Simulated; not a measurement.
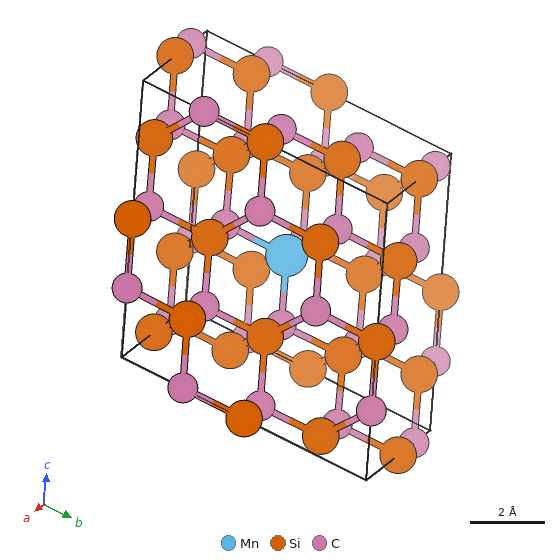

The crystal in a ball-and-stick representation, seen slightly off an axis. Thin lines show the supercell, with boundary atoms drawn in all their periodic places. The host is SiC, in a cell of 32 sites, and the cell carries a charge of +1.

Spot the defect.

Manganese on a silicon site (a substitutional impurity). It is bonded to four C in a tetrahedral arrangement at about 1.9 Å.

Computational set-up: DFT PBE, scalar-relativistic, plane waves, PAW, a basis cut at 420 eV, Brillouin-zone sampling on a 4×4×4 mesh, Gaussian smearing of 0.01 eV, collinear spins.

Is there a net spin in the supercell?

Yes, 2.0 μB in the cell.

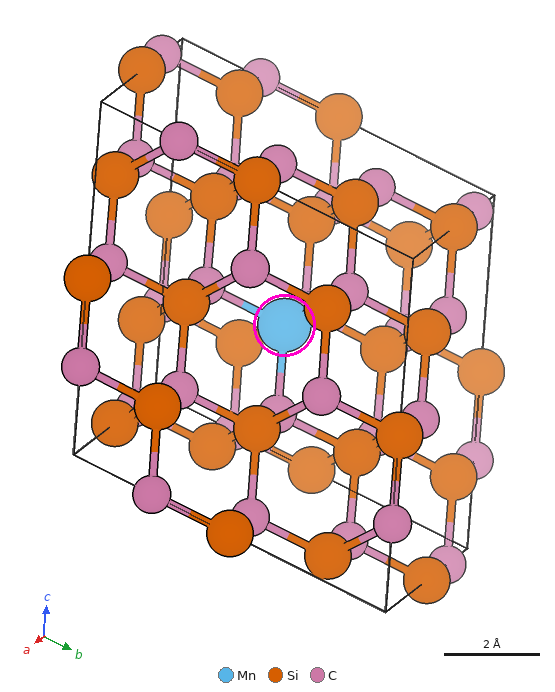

The same cell with a ring at the defect's site.

The atoms were relaxed in the host's cell with DFT PBE, scalar-relativistic, plane waves, PAW.

Timing: the PBE relaxation behind this (32 atoms in its input) needed 47 s (wall time) on 4 threads of Arm Neoverse V1, with a peak memory of 1.2 GiB. The machine was shared with other jobs. The program was a development build.
